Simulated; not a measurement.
# KSO₃ seen along its three axes

KSO₃ (space group P321, No. 150), a = 9.913 Å and c = 6.377 Å. This is the relaxed structure, by PBEsol.

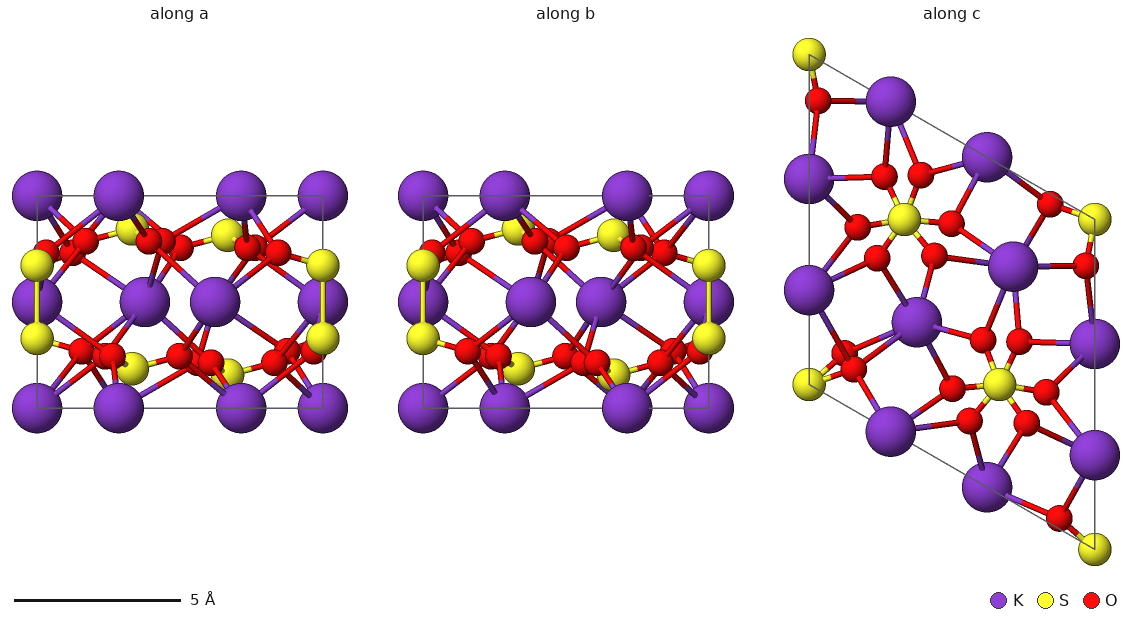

Down c the outline of the cell is a rhombus with angles of 60° and 120°, 9.91 Å on a side. The other two views show the cell's height c = 6.38 Å.

The structure is taken as given: this run doesn't tell whether it is the form that the compound takes at room conditions.

Run time: 6.9 min on 4 threads of Arm Neoverse V1, shared host (cell relaxation, PBEsol, KSO3, 30 atoms, k-mesh 3×3×4, cutoff 420 eV).
